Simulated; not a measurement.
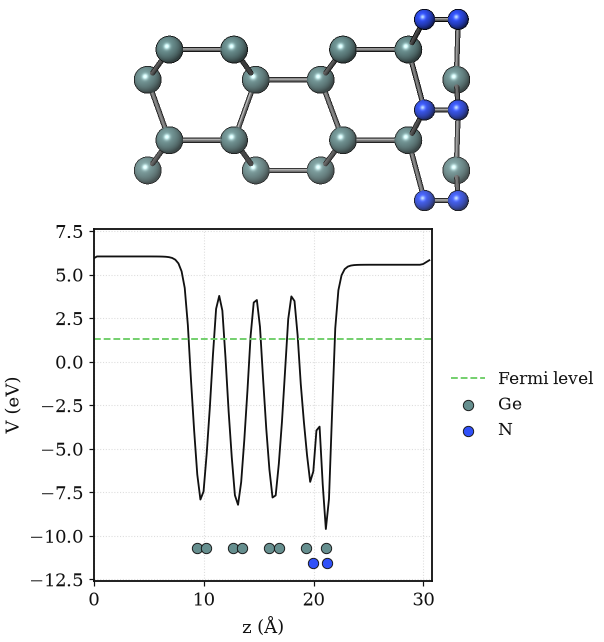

Plane-averaged electrostatic potential energy of an electron across the slab; circles at the bottom mark the heights of the atoms (positions after relaxation). The structure is drawn too.

Input of the run:

```
crystal:
  lattice:
    - [3.9969678639, 0.0, 0.0]
    - [-1.9984839319, 3.4614757082, 0.0]
    - [0.0, 0.0, 30.8245268541]
  atoms:
    - { symbol: Ge, position: [0.3333333333, 0.6666666667, 0.2757544354] }
    - { symbol: Ge, position: [0.6666666667, 0.3333333333, 0.3026803687] }
    - { symbol: Ge, position: [0.6666666667, 0.3333333333, 0.3827530791] }
    - { symbol: Ge, position: [0.3333333333, 0.6666666667, 0.4096790125] }
    - { symbol: Ge, position: [0.3333333333, 0.6666666667, 0.489235255] }
    - { symbol: Ge, position: [0.6666666667, 0.3333333333, 0.5168008872] }
    - { symbol: Ge, position: [0.6666666667, 0.3333333333, 0.5978940628] }
    - { symbol: Ge, position: [0.3333333333, 0.6666666667, 0.6239296009] }
    - { symbol: "N", position: [0.0, 0.0, 0.6109529216] }
    - { symbol: "N", position: [0.0, 0.0, 0.6466387897] }
basis:
  ecutwfc: 420
kpoints:
  mp_grid: { grid: [9, 9, 1] }
hamiltonian:
  xc: pbesol
scf:
  occupations: { method: gaussian, width: 0.1 }
output:
  forces: true
  eigenvalues: true
  write_density: true
  write_potential: true
  elf: true
  volumetric_format: npy
relax:
  adjacent_minimum: "off"
  f_tol: 0.03
  max_steps: 70
  constraints: [{ sites: [0, 1, 2, 3] }]
efield:
  axis: 3
  dipole_correction: true
  ramp_width: 0.04
```

Launched with:
```bash
dft run input.yaml --threads 2 --pin off --max-ram 5120MiB --backend cpu --events-out ev --progress --plain --runs-dir out
```

### Read off the work function of each face.

The work function is 4.28 eV at the right face and 4.75 eV at the left.

### How thick are slab and vacuum?

The outermost atoms are 11.9 Å apart, which leaves 19.0 Å of vacuum in a cell 30.8 Å high.

The run may have settled in a state above the lowest, so this need not be the ground state.

The PBEsol relaxation behind this (10 atoms in its input) took 4.3 min of wall time on 2 threads of Intel Xeon Platinum 8259CL (Skylake/Cascade Lake), with a peak memory of 0.93 GiB. The host was shared with other jobs. The program was a development build.
